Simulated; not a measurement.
# F_i in VO₂F by PBEsol and r²SCAN

An F interstitial, placed in a void with 6 neighbours (F_i) in VO₂F (Cc), in a supercell of 64 atoms, run with PBEsol and with r²SCAN, both on PBEsol geometries, the first with 2 × 2 × 2 k-points, the second with 1 × 1 × 1 k-points. Chemical potentials are those of the pure elements in each functional. For F this is the F-rich limit, where the defect costs the least; other conditions shift all charge states alike. Each panel has its own valence edge at zero. The table lists the levels that lie inside the gap in both.

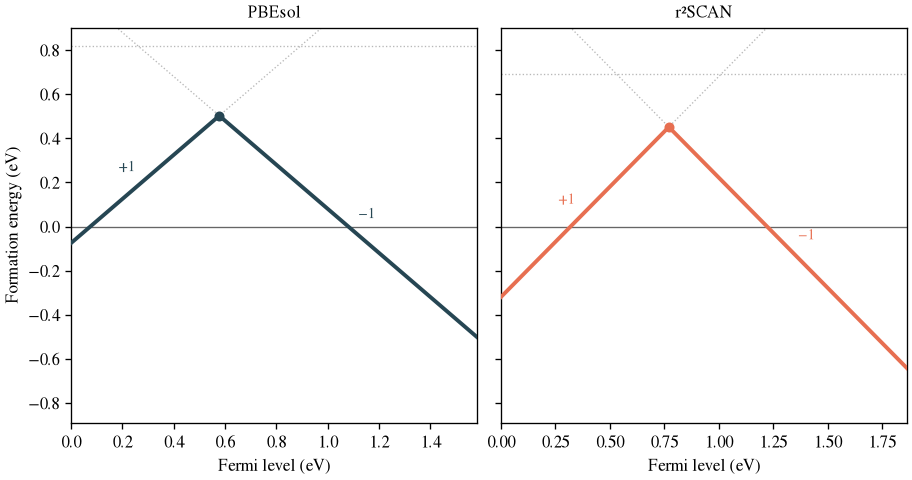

| level above the valence edge (eV) | PBEsol | r²SCAN |
| --- | --- | --- |
| ε(+1/−1) | 0.58 | 0.77 |
| gap | 1.58 | 1.86 |

The gap opens from 1.58 eV in PBEsol to 1.86 eV in r²SCAN. Through the gap the lowest state goes +1 → −1 in both. ε(+1/−1) moves up by 0.19 eV, counted from each one's valence edge. The k-points differ too, so differences of a tenth of an eV needn't come from the functional. Charge states from +1 to −1 were run. Only this site was run; in some charge states another one may be lower. Where a line runs below zero the crystal would take up the defect until the Fermi level has moved. Dotted lines continue the other charge states. The host's structure is taken as given; whether VO₂F has it at room conditions isn't tested.

Unless a measurement is named, the values are calculated.

Wall times in the study that this comes from, which may hold more runs than are used here, all on 4 threads of Arm Neoverse V1, shared host:

| run | level | formula | atoms | charge | k-mesh | cutoff | runs | wall time |
| --- | --- | --- | --- | --- | --- | --- | --- | --- |
| relaxation of atoms | PBEsol | V16O32F17 | 65 | -1 to +1 | 1×1×1 | 420 eV | 2 | 4.1 to 4.7 min each |
| relaxation of atoms | PBEsol, spin-polarised | V16O32F17 | 65 | 0 | 1×1×1 | 420 eV | 1 | 10 min |
| relaxation of atoms and bands | PBEsol | VO2F | 8 | 0 | 2×2×2 | 420 eV | 1 | 22 s |
| SCF, from a saved state | PBEsol | V16O32F17 | 65 | -1 to +1 | 2×2×2 | 420 eV | 2 | 86 s each |
| SCF, from a saved state | PBEsol, spin-polarised | V16O32F17 | 65 | 0 | 2×2×2 | 420 eV | 2 | 5.4 to 6.6 min each |
| SCF and fields at the nuclei, from a saved state | PBEsol, spin-polarised | V16O32F17 | 65 | 0 | 2×2×2 | 420 eV | 1 | 2.8 min |
| SCF and bands | PBEsol | VO2F | 8 | 0 | 4×4×4 | 420 eV | 1 | 19 s |
| place-levels (post-processing) | PBEsol | V16O32F17 | 65 | 0 | – | – | 1 | 0.31 s |
| SCF | r2SCAN | V16O32F17 | 65 | -1 to +1 | 1×1×1 | 500 eV | 2 | 45 to 46 s each |
| SCF | r2SCAN, spin-polarised | V16O32F17 | 65 | 0 | 1×1×1 | 500 eV | 1 | 2.3 min |
| SCF and bands | r2SCAN | VO2F | 8 | 0 | 2×2×2 | 500 eV | 1 | 27 s |
| place-levels (post-processing) | r2SCAN | V16O32F17 | 65 | 0 | – | – | 1 | 0.18 s |

Each time is that of one step. Some steps read the files of earlier runs, which need not all be listed here.
